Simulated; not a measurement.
**Ti9O: single-point calculation**

- system: Ti9O (slab, 10 atoms in the cell)
- method: DFT, PBE, plane waves, PAW, PAW set soft_1, no spin polarisation

The structure derives from a Materials Project entry. Figures and captions count atoms from 1; the log counts them from 0 in places.

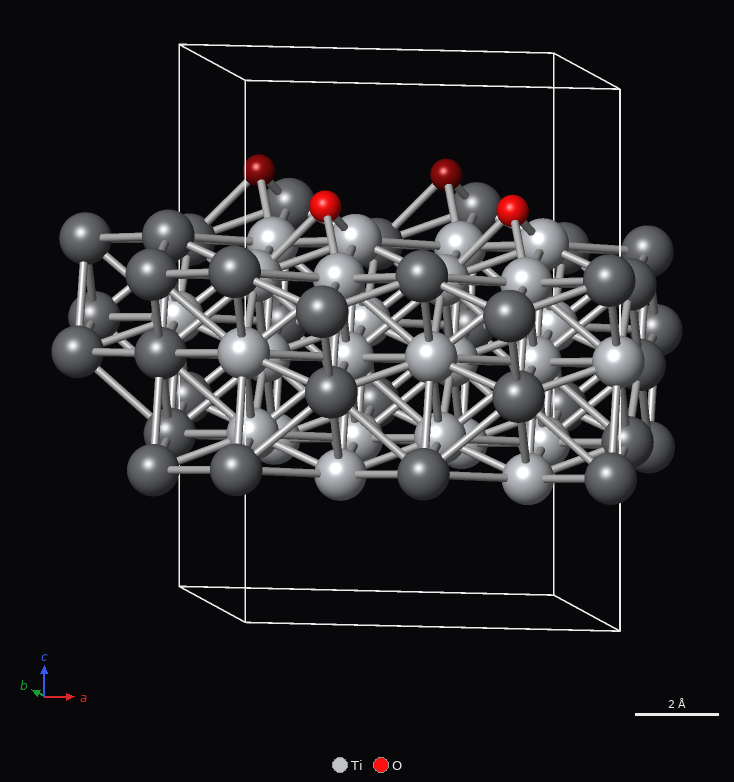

**Figure 1.** The structure (ball-and-stick view of the 2 × 1 repeat of the cell, with the vacuum cut short, seen slightly off an axis; neighbours outside the cell are drawn fainter). An atom can appear more than once, as a periodic image.

### Input
```yaml
crystal:
  lattice:
    - [4.5793473384, 0.0, 0.0]
    - [-2.2896736692, 4.8731803162, 0.0]
    - [0.0, 0.0, 20.8008028743]
  atoms:
    - { symbol: Ti, position: [0.5259511638, 0.0519023277, 0.1923002696] }
    - { symbol: Ti, position: [0.8311413966, 0.6622827932, 0.2107665516] }
    - { symbol: Ti, position: [0.1363316294, 0.2726632588, 0.2292328336] }
    - { symbol: Ti, position: [0.3570925604, 0.7141851209, 0.3030979614] }
    - { symbol: Ti, position: [0.6640848036, 0.3281368293, 0.3193552712] }
    - { symbol: Ti, position: [0.9697449199, 0.9393324566, 0.3378269323] }
    - { symbol: Ti, position: [0.1905287717, 0.3816414157, 0.4115069868] }
    - { symbol: Ti, position: [0.5011079537, 0.0025593275, 0.4254608481] }
    - { symbol: Ti, position: [0.8026484483, 0.6055378328, 0.447136725] }
    - { symbol: O, position: [1.5526484483, 1.3555378328, 0.4962129314] }
kpoints:
  mp_grid: { grid: [7, 6, 1] }
hamiltonian:
  xc: pbe
  pseudopotentials: { kind: paw, paw: { folder: soft_1 } }
scf:
  occupations: { method: gaussian, width: 0.1 }
  mixing: { algorithm: msr1, beta: 0.1, ndim: 2 }
output:
  forces: true
  eigenvalues: true
efield:
  axis: 3
  dipole_correction: true
  ramp_width: 0.04
```

Run as:
```bash
dft run input.yaml --threads 4 --pin off --max-ram 12288MiB --backend cpu --events-out ev --progress --plain --runs-dir out
```

### Output
```
Engine: dft, x86_64-unknown-linux-gnu
Pseudopotentials: kind: paw
Pseudopotential: Ti, paw, valence charge 12, recommended cutoff 420 eV (normal), [file]
Pseudopotential: O, paw, valence charge 6, recommended cutoff 420 eV (normal), [file]
Functional definition: PBE
  parameter kappa = 0.804
  parameter beta = 0.06672455060314922
  exchange = pbe_x(kappa = kappa, mu = beta*pi^2/3)
  correlation = pbe_c(beta = beta)
Crystal: 10 atoms, lattice volume = 464.190 Å³
Basis set: ecut = 420 eV, 9023 PW (Γ), exchange–correlation on 64×72×288 points (8 copies of the dense FFT grid, shifted against one another)
Bands: 69, of which v1, the nominal top of the filled ones, is band 57 counted from 1 (56 counted from 0)
Symmetry: 1 space group operations
Space group: P1 (ITA 1), of the structure as read, at distance tolerance 7.7e-5 Å
k-points: 22 of 42 (time reversal used)
Non-local potential: Ti, projectors of the file, l = 0: 3, l = 1: 2, l = 2: 3, l = 3: 1
Non-local potential: O, projectors of the file, l = 0: 2, l = 1: 2, l = 2: 1
PAW form: soft (Blöchl's): semilocal exchange-correlation on the pseudo side does not see the compensation charge
PAW one-centre angular grid: Ti, 590 points (default); XC on 64 Gauss nodes
PAW one-centre angular grid: O, 110 points (default); XC on 64 Gauss nodes
Initial density: superposition of atomic densities (neutral atoms: chi_scale 0, normalization atom)
Initial wavefunctions: pseudopotential atomic-orbital guess
Functional: x = pbe(κ = 0.804, μ = 0.2195149727645171), c = pbe(β = 0.06672455060314922)
SCF iter   1: F=—  HF=-23070.827719 eV  |F-HF|=—  |Δ(HF+E_count)|=         —  Δρ=6.60e-2  dr2=1.04e2  ethr=3.10e-3  p=-0.000 e·Å  D=-3.57e-8 V/Å  ΔV_dip=0.00 eV  dr2_dipole=7.33e0  V_vac-E_F(+/−)=8.04/8.04 eV  ⟨swp⟩=10.7  Hψ=7893  notcnv=0
efield: sawtooth ramp at fractional position 0.8243 (placed from the atoms, in the widest stretch of the axis that holds none; the zero of the levels goes with the place), width 0.0400; the density the first Hamiltonian is built on has a dipole p = -0.000 e·Å; the dipole correction subtracts the counter field D = -3.57e-8 V/Å, which shifts the + side's vacuum level by +0.00 eV against the − side's; the planar-averaged density in the ramp window peaks in size at 2.2e-7 e/Å³
preconditioner: auto → LDOS  [metal: Δε(μ)=0.011 eV  Ē_g=3.342 eV  σ=0.100 eV  W_gap=0.06  n_scr=80 (ndim 2)  ℏωp=10.9 eV  f_vac=0.549  D(μ)=10.55/eV (n_scr^D=70)  β=0.1 kept]
SCF iter   2: F=—  HF=-23067.492954 eV  |F-HF|=—  |Δ(HF+E_count)|=    3.33e0  Δρ=5.37e-2  dr2=7.24e1  ethr=3.10e-3  p=-0.054 e·Å  D=-2.11e-2 V/Å  ΔV_dip=0.44 eV  dr2_dipole=4.89e0  V_vac-E_F(+/−)=7.60/7.17 eV  ⟨swp⟩=2.1  Hψ=2422  notcnv=0  defer=46
SCF iter   3: F=—  HF=-23061.925642 eV  |F-HF|=—  |Δ(HF+E_count)|=    5.57e0  Δρ=2.39e-2  dr2=2.69e1  ethr=3.10e-3  p=-0.349 e·Å  D=-1.36e-1 V/Å  ΔV_dip=2.83 eV  dr2_dipole=1.16e1  V_vac-E_F(+/−)=5.40/2.58 eV  ⟨swp⟩=7.2  Hψ=5749  notcnv=0  defer=67
SCF iter   4: F=—  HF=-23061.207220 eV  |F-HF|=—  |Δ(HF+E_count)|=   7.18e-1  Δρ=1.03e-2  dr2=4.06e0  ethr=3.10e-3  p=-0.210 e·Å  D=-8.20e-2 V/Å  ΔV_dip=1.71 eV  dr2_dipole=1.92e0  V_vac-E_F(+/−)=5.49/3.78 eV  ⟨swp⟩=4.1  Hψ=2502  notcnv=0  defer=58
SCF iter   5: F=—  HF=-23061.131287 eV  |F-HF|=—  |Δ(HF+E_count)|=   7.59e-2  Δρ=4.60e-3  dr2=2.87e-1  ethr=3.10e-3  p=-0.126 e·Å  D=-4.92e-2 V/Å  ΔV_dip=1.02 eV  dr2_dipole=1.11e-1  V_vac-E_F(+/−)=5.11/4.08 eV  ⟨swp⟩=1.4  Hψ=1522  notcnv=0  defer=57
SCF iter   6: F=—  HF=-23061.144622 eV  |F-HF|=—  |Δ(HF+E_count)|=   1.33e-2  Δρ=2.24e-3  dr2=5.86e-2  ethr=2.52e-4  p=-0.092 e·Å  D=-3.60e-2 V/Å  ΔV_dip=0.75 eV  dr2_dipole=5.63e-3  V_vac-E_F(+/−)=4.90/4.15 eV  ⟨swp⟩=3.7  Hψ=2292  notcnv=0  defer=57
SCF iter   7: F=—  HF=-23061.145633 eV  |F-HF|=—  |Δ(HF+E_count)|=   1.01e-3  Δρ=1.18e-3  dr2=1.14e-2  ethr=5.14e-5  p=-0.088 e·Å  D=-3.44e-2 V/Å  ΔV_dip=0.71 eV  dr2_dipole=2.09e-4  V_vac-E_F(+/−)=4.82/4.10 eV  ⟨swp⟩=2.3  Hψ=2090  notcnv=0  defer=55
SCF iter   8: F=—  HF=-23061.146410 eV  |F-HF|=—  |Δ(HF+E_count)|=   7.77e-4  Δρ=7.17e-4  dr2=4.86e-3  ethr=1.00e-5  p=-0.086 e·Å  D=-3.37e-2 V/Å  ΔV_dip=0.70 eV  dr2_dipole=1.99e-4  V_vac-E_F(+/−)=4.78/4.08 eV  ⟨swp⟩=2.1  Hψ=1937  notcnv=0  defer=55
SCF iter   9: F=—  HF=-23061.146489 eV  |F-HF|=—  |Δ(HF+E_count)|=   7.90e-5  Δρ=3.06e-4  dr2=9.93e-4  ethr=4.26e-6  p=-0.086 e·Å  D=-3.35e-2 V/Å  ΔV_dip=0.70 eV  dr2_dipole=3.11e-5  V_vac-E_F(+/−)=4.76/4.06 eV  ⟨swp⟩=2.0  Hψ=1952  notcnv=0  defer=55
SCF iter  10: F=—  HF=-23061.146642 eV  |F-HF|=—  |Δ(HF+E_count)|=   1.53e-4  Δρ=2.97e-4  dr2=7.25e-4  ethr=8.71e-7  p=-0.086 e·Å  D=-3.35e-2 V/Å  ΔV_dip=0.70 eV  dr2_dipole=1.49e-5  V_vac-E_F(+/−)=4.74/4.04 eV  ⟨swp⟩=2.5  Hψ=1983  notcnv=0  defer=55
SCF iter  11: F=—  HF=-23061.146633 eV  |F-HF|=—  |Δ(HF+E_count)|=   8.73e-6  Δρ=1.31e-4  dr2=1.42e-4  ethr=6.36e-7  p=-0.086 e·Å  D=-3.36e-2 V/Å  ΔV_dip=0.70 eV  dr2_dipole=1.62e-6  V_vac-E_F(+/−)=4.73/4.03 eV  ⟨swp⟩=2.0  Hψ=1945  notcnv=0  defer=55
SCF iter  12: F=—  HF=-23061.146636 eV  |F-HF|=—  |Δ(HF+E_count)|=   3.31e-6  Δρ=6.18e-5  dr2=4.18e-5  ethr=1.25e-7  p=-0.087 e·Å  D=-3.37e-2 V/Å  ΔV_dip=0.70 eV  dr2_dipole=8.17e-7  V_vac-E_F(+/−)=4.73/4.03 eV  ⟨swp⟩=3.0  Hψ=2039  notcnv=0  defer=55
SCF iter  13: F=—  HF=-23061.146912 eV  |F-HF|=—  |Δ(HF+E_count)|=   2.76e-4  Δρ=5.20e-5  dr2=1.88e-5  ethr=3.67e-8  p=-0.087 e·Å  D=-3.39e-2 V/Å  ΔV_dip=0.70 eV  dr2_dipole=1.08e-7  V_vac-E_F(+/−)=4.73/4.02 eV  ⟨swp⟩=2.7  Hψ=2088  notcnv=0  defer=55
SCF iter  14: F=—  HF=-23061.146912 eV  |F-HF|=—  |Δ(HF+E_count)|=   4.54e-7  Δρ=3.59e-5  dr2=9.43e-6  ethr=1.65e-8  p=-0.087 e·Å  D=-3.39e-2 V/Å  ΔV_dip=0.71 eV  dr2_dipole=5.02e-8  V_vac-E_F(+/−)=4.72/4.02 eV  ⟨swp⟩=2.1  Hψ=1994  notcnv=0  defer=55
SCF iter  15: F=—  HF=-23061.146912 eV  |F-HF|=—  |Δ(HF+E_count)|=   3.16e-7  Δρ=9.33e-6  dr2=1.22e-6  ethr=8.27e-9  p=-0.087 e·Å  D=-3.40e-2 V/Å  ΔV_dip=0.71 eV  dr2_dipole=1.84e-8  V_vac-E_F(+/−)=4.72/4.02 eV  ⟨swp⟩=2.0  Hψ=2032  notcnv=0  defer=55
SCF iter  16: F=—  HF=-23061.146912 eV  |F-HF|=—  |Δ(HF+E_count)|=   2.07e-7  Δρ=9.80e-6  dr2=8.29e-7  ethr=1.07e-9  p=-0.087 e·Å  D=-3.40e-2 V/Å  ΔV_dip=0.71 eV  dr2_dipole=5.76e-9  V_vac-E_F(+/−)=4.72/4.02 eV  ⟨swp⟩=2.7  Hψ=2146  notcnv=0  defer=55
SCF iter  17: F=—  HF=-23061.146912 eV  |F-HF|=—  |Δ(HF+E_count)|=   2.86e-8  Δρ=8.90e-6  dr2=4.90e-7  ethr=7.27e-10  p=-0.087 e·Å  D=-3.40e-2 V/Å  ΔV_dip=0.71 eV  dr2_dipole=2.09e-9  V_vac-E_F(+/−)=4.72/4.02 eV  ⟨swp⟩=2.2  Hψ=2536  notcnv=0  defer=55
SCF iter  18: F=-23061.146912 eV  HF=-23061.146912 eV  |F-HF|=2.39e-8  |Δ(HF+E_count)|=   1.20e-8  Δρ=2.59e-6  dr2=7.54e-8  ethr=8.77e-11  p=-0.087 e·Å  D=-3.40e-2 V/Å  ΔV_dip=0.71 eV  dr2_dipole=8.81e-10  V_vac-E_F(+/−)=4.72/4.02 eV  ⟨swp⟩=21.0  Hψ=8409  notcnv=0
SCF 1 converged in 18 iterations: F = -23061.146912 eV  dr2 = 7.54e-8
  greatest PAW one-centre occupation: 0.999 electrons in one spin orbital (limit 2), on the Ti atom at site 4 (counted from 0), in its partial waves of l = 0
```

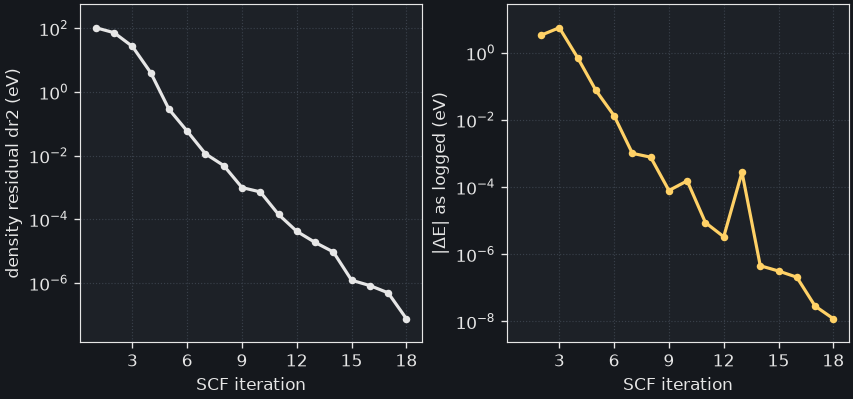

**Figure 2.** Convergence of the self-consistent field: density residual dr2 and size of the energy change against the SCF iteration. The residual falls at every step.

```
SCF converged after 18 iterations
Free energy (F): -23061.146912 eV
Harris-Foulkes:  -23061.146912 eV  (|F-HF|=2.39e-8)
Internal energy: -23061.072342 eV  (E = F + TS)
E sigma→0 (E₀):  -23061.109627 eV
Entropy (-TS):   -0.074570 eV (-7.457 meV/atom)
Fermi energy:    1.844564 eV
Dipole field:    D = -0.034067 V/Å  (p = -0.087392 e·Å, saw-weighted, corrected)
Work function:   Φ+ = 4.7233 eV   Φ− = 4.0147 eV
Levels:          The Fermi level and band energies are counted from a zero that moves with the ramp; work functions are not
--- Per-component energies (eV) ---
  E_band       = -2704.349048
  E_kinetic    = 2694.826946
  E_local      = -88585.971452  (includes V_loc(G=0)·N_el)
  E_nonlocal   = 600.471926
  E_hartree    = 42795.692966
  E_xc         = -1111.857262
  E_vxc        = -1393.320535  (∫ρ·V_xc dr)
  E_paw        = -9543.489745  (= ΣΔE_a)
  E_vpaw       = -1610.461883  (= ΣTr[D̂ρ^β])
  E_aug_tail   = 0.000046  (compensation charges beyond the density's cutoff)
  E_efield     = 0.001489  (sawtooth field / dipole correction)
  E_vefield    = -1.235529  (∫n·V_field dr)
  E_ewald      = 30089.252744
  E_smearing   = -0.074570  (= −TS)
  E_closure    = -0.000000  (closes the sum)
  Σ components = -23061.146912   (vs F -23061.146912, Δ=0.00e0)
--- Forces (eV/Å), atoms counted from 1 ---
  atom   1  Ti     0.00101984     0.06864688     0.07372887
  atom   2  Ti    -0.01486915    -0.30819407     0.40954726
  atom   3  Ti    -0.03848262     0.12499514    -0.19583060
  atom   4  Ti    -0.05526055     0.19583490    -0.25789783
  atom   5  Ti     0.00748887    -0.06042606    -0.26815983
  atom   6  Ti     0.06120375     0.07563319    -0.05904762
  atom   7  Ti     0.67561649     0.05180896     0.60991005
  atom   8  Ti    -0.20103678     0.78763963     0.90710466
  atom   9  Ti     0.55177135     1.80501625    -1.20712962
  atom  10  O     -0.98747964    -2.74100321    -0.01230452
  max |Σ_I F_I| component: 7.92e-5 eV/Å
--- Band table (eV; the first three rows and the last of 22) ---
  k-point 0: bands = ["-55.1544", "-55.0778", "-54.9743", "-54.9710", "-54.8510", "-54.7951", "-54.7043", "-54.6325", "-54.5843", "-31.7092", "-31.5292", "-31.4759", "-31.4556", "-31.4468", "-31.3980", "-31.3948", "-31.3832", "-31.3603", "-31.3567", "-31.3310", "-31.3018", "-31.2012", "-31.1942", "-31.1240", "-31.1086", "-31.0929", "-31.0581", "-31.0032", "-30.9466", "-30.8579", "-30.8450", "-30.8079", "-30.7729", "-30.6977", "-30.6750", "-30.6304", "-16.2258", "-3.6302", "-2.9042", "-2.6360", "-2.3066", "-1.7546", "-0.5895", "-0.1075", "0.3066", "0.3582", "0.5546", "0.6787", "0.7261", "0.7441", "0.8808", "0.9919", "1.1324", "1.2438", "1.4922", "1.7911", "1.9364", "2.1063", "2.2067", "2.3122", "2.3549", "2.4264", "2.6527", "2.7035", "2.8497", "2.9278", "2.9925", "3.0970", "3.1580"]
  k-point 1: bands = ["-55.1530", "-55.0761", "-54.9755", "-54.9717", "-54.8515", "-54.7937", "-54.7049", "-54.6392", "-54.5791", "-31.7044", "-31.5294", "-31.4994", "-31.4535", "-31.4393", "-31.4186", "-31.3984", "-31.3749", "-31.3468", "-31.3303", "-31.3199", "-31.2840", "-31.2161", "-31.1916", "-31.1409", "-31.1119", "-31.0760", "-31.0588", "-31.0155", "-30.9385", "-30.8576", "-30.8461", "-30.8127", "-30.7817", "-30.6999", "-30.6778", "-30.6352", "-16.2239", "-3.4685", "-2.8577", "-2.6480", "-2.3041", "-1.6024", "-0.4812", "-0.2968", "0.1730", "0.2681", "0.4205", "0.5410", "0.6447", "0.7336", "0.8654", "0.9627", "1.0982", "1.1814", "1.4142", "1.7817", "1.8386", "2.0862", "2.1813", "2.3152", "2.3697", "2.5214", "2.6336", "2.8045", "2.8729", "2.9272", "3.0042", "3.0948", "3.2226"]
  k-point 2: bands = ["-55.1501", "-55.0726", "-54.9781", "-54.9732", "-54.8525", "-54.7905", "-54.7064", "-54.6503", "-54.5713", "-31.6960", "-31.5395", "-31.5023", "-31.4691", "-31.4485", "-31.4299", "-31.3930", "-31.3572", "-31.3233", "-31.3022", "-31.2805", "-31.2601", "-31.2351", "-31.1958", "-31.1726", "-31.1194", "-31.0895", "-31.0450", "-31.0094", "-30.9222", "-30.8671", "-30.8528", "-30.8251", "-30.7947", "-30.7046", "-30.6814", "-30.6454", "-16.2201", "-3.1477", "-2.7341", "-2.5620", "-2.2902", "-1.1585", "-0.9264", "-0.2300", "-0.1213", "0.1194", "0.1883", "0.3345", "0.5041", "0.6687", "0.7182", "0.8652", "0.9920", "1.1861", "1.3282", "1.6589", "1.7530", "1.9274", "2.0950", "2.3631", "2.4707", "2.5451", "2.6662", "2.8360", "2.9452", "2.9984", "3.0517", "3.1767", "3.3731"]
  k-point 21: bands = ["-55.1485", "-55.0711", "-54.9692", "-54.9357", "-54.8895", "-54.7898", "-54.6854", "-54.6452", "-54.6120", "-31.7004", "-31.5564", "-31.5273", "-31.4784", "-31.4465", "-31.4299", "-31.4089", "-31.4025", "-31.3769", "-31.3152", "-31.2511", "-31.2311", "-31.1825", "-31.1724", "-31.1398", "-31.0889", "-31.0115", "-30.9988", "-30.9770", "-30.9328", "-30.9077", "-30.8691", "-30.8511", "-30.8253", "-30.7854", "-30.6768", "-30.6193", "-16.2159", "-2.9684", "-2.8088", "-2.3801", "-2.0119", "-0.7758", "-0.5710", "-0.4005", "-0.2679", "0.1859", "0.3119", "0.5051", "0.7107", "0.8942", "1.1307", "1.1562", "1.2607", "1.3076", "1.4881", "1.6567", "1.7059", "1.8994", "2.0294", "2.1481", "2.2730", "2.3143", "2.4461", "2.4957", "2.6355", "2.7222", "2.9184", "3.0988", "3.1396"]
```

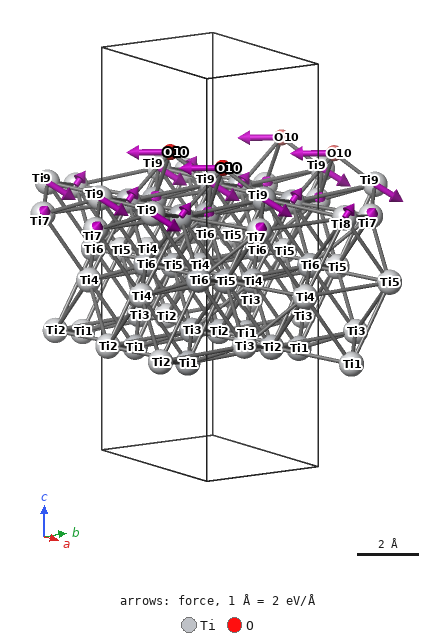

**Figure 3.** Forces on the atoms as pink arrows (ball-and-stick view of the 2 × 1 repeat of the cell, with the vacuum cut short, seen slightly off an axis; neighbours outside the cell are drawn fainter; atoms are numbered from 1 in the order of the input); the smallest are left out. The largest act on O10 (2.91 eV/Å); Ti9 (2.24 eV/Å); Ti8 (1.22 eV/Å); Ti7 (0.91 eV/Å). The geometry is not a stationary point of this energy.

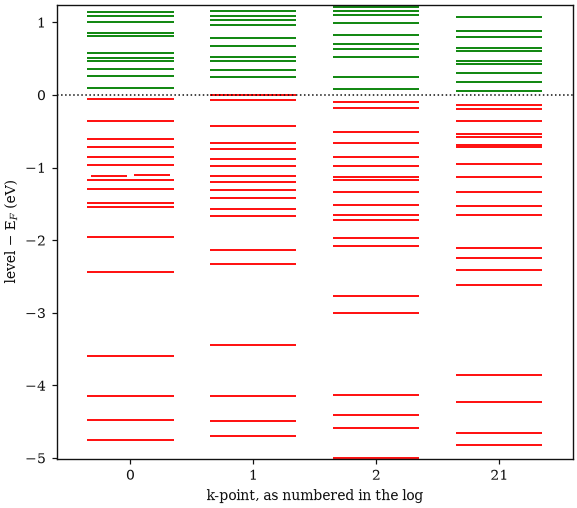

**Figure 4.** Kohn–Sham levels near the Fermi level (dotted) at the few k-points that the log prints; levels within 0.02 eV of each other stand side by side. The system is metallic on the full mesh.

### Key numbers

| quantity | value |
| --- | --- |
| outcome | converged |
| electrons treated | 114 |
| free energy | −23061.1469 eV |
| Fermi energy | 1.845 eV |
| gap on the k-point mesh | none (metallic) |
| largest force (length of the vector) | 2.913 eV/Å |
| hardware | 4 threads of Intel Xeon (Sapphire Rapids), 32 GiB of memory available, shared host |
| wall time | 20 s (CPU time 79 s) |
| peak memory | 1.2 GiB |

### Remarks

Settings chosen away from the usual ones: scf.mixing.algorithm set to msr1; scf.mixing.beta set to 0.1; scf.mixing.ndim set to 2; basis.ecutwfc removed.
